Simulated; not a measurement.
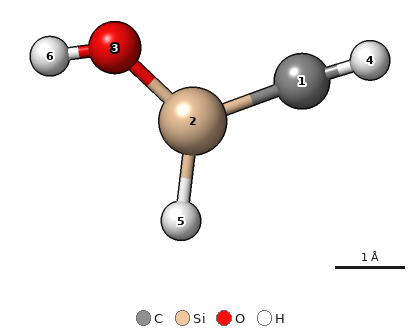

Fig. 1: The structure as given in the input (ball-and-stick view, seen on its broad side; atoms are numbered from 1 in the order of the input). Bond lengths as drawn: C–H 1.09 Å, C–Si 1.75 Å, H–O 0.96 Å, H–Si 1.47 Å and O–Si 1.57 Å.

**Run report: CH₃OSi (charge +1), single-point calculation**

The run: single-point calculation of CH₃OSi, charge +1. Method and program: RKS wB97M-V/def2-TZVPP.

The geometry is a minimum found at another level. The geometry comes from this level: PBE0-D4/def2-TZVP.

## Input
```yaml
crystal:
  periodic: [false, false, false]
  atoms:
    - {symbol: C, position_ang: [-0.839931, -0.713853, -1.051853]}
    - {symbol: Si, position_ang: [0.071895, 0.366796, -0.019186]}
    - {symbol: O, position_ang: [0.712134, -0.264789, 1.273637]}
    - {symbol: H, position_ang: [-1.784161, -1.127504, -1.392395]}
    - {symbol: H, position_ang: [0.379262, 1.682901, -0.598811]}
    - {symbol: H, position_ang: [1.460811, 0.056450, 1.788609]}
basis:
  gaussian: {orbitals: def2-TZVPP}
total_charge: 1
hamiltonian: {xc: {name: wB97M-V}}
```

Run on 2 threads of Arm Neoverse V2, 23 GiB of memory available, shared host.

Command:
```bash
dft run in.yaml --threads 2 --pin off --events-out ev --progress --plain --max-ram 4352MiB
```

## Log
```
Functional definition: wB97M-V
  name "wB97M-V"
  cite "Mardirossian & Head-Gordon, J. Chem. Phys. 144, 214110 (2016) doi:10.1063/1.4952647"
  cite "Becke, J. Chem. Phys. 107, 8554 (1997) doi:10.1063/1.475007"
  cite "Vydrov & Van Voorhis, J. Chem. Phys. 133, 244103 (2010) doi:10.1063/1.3521275"
  # Of w^i u^j: cxij and so on, Table III.
  parameter omega = 0.3/bohr
  parameter cx = 0.15
  parameter cx01 = 1.007
  parameter cx10 = 0.259
  parameter css00 = 0.443
  parameter css04 = -1.437
  parameter css10 = -4.535
  parameter css20 = -3.390
  parameter css43 = 4.278
  parameter cos00 = 1.000
  parameter cos10 = 1.358
  parameter cos20 = 2.924
  parameter cos21 = -8.812
  parameter cos60 = -1.390
  parameter cos61 = 9.142
  parameter b = 6.0
  parameter c = 0.01
  gx(w, u) = 1 - cx + cx01*u + cx10*w
  gss(w, u) = css00 + css04*u^4 + css10*w + css20*w^2 + css43*w^4*u^3
  gos(w, u) = cos00 + cos10*w + (cos20 + cos21*u)*w^2 + (cos60 + cos61*u)*w^6
  exchange = spin_sum(e_x_unif_sr(omega)*gx(b97_w, b97_u_x)) + cx*exact_x_sr(omega) + exact_x_lr(omega)
  correlation = spin_sum(e_c_pw_mod_same_spin*gss(b97_w, b97_u_same))
      + integral(e_c_pw_mod_opposite_spin*gos(b97_w_opposite, b97_u_opposite)) + vv10(b, c)
799 factors; their error is unknown
181 factors; integrals over basis functions are off by at most 1.0e-5 eV
mean field evaluation 1: about -10989.1612 eV, gradient 7.8e1 eV
mean field evaluation 2: about -10982.8616 eV, gradient 9.7e1 eV
mean field evaluation 4: about -10998.9914 eV, gradient 3.0e0 eV
mean field evaluation 8: about -10999.0239 eV, gradient 2.0e-1 eV
mean field evaluation 16: about -10999.0285 eV, gradient 1.1e-3 eV
mean field evaluation 32: about -10998.8676 eV, gradient 3.3e0 eV
mean field -10999.02852132 eV, -404.2068427491 hartree, gradient 2.0e-5 eV, S^2 0.000000; 2 other end points of the search recorded, 0 dependent functions left out
reference -10999.02856231 eV, -404.2068442557 hartree; 15, 15 occupied and 131, 131 virtual orbitals, 799 factors
Total energy: -10999.02856231 eV, -404.2068442557 hartree
```

## Summary

```tsv
quantity	value
outcome	converged
total energy	−10999.0286 eV
SCF solution under orbital rotations	stable
wall time	11 s (CPU time 20 s)
peak memory	0.36 GiB
```
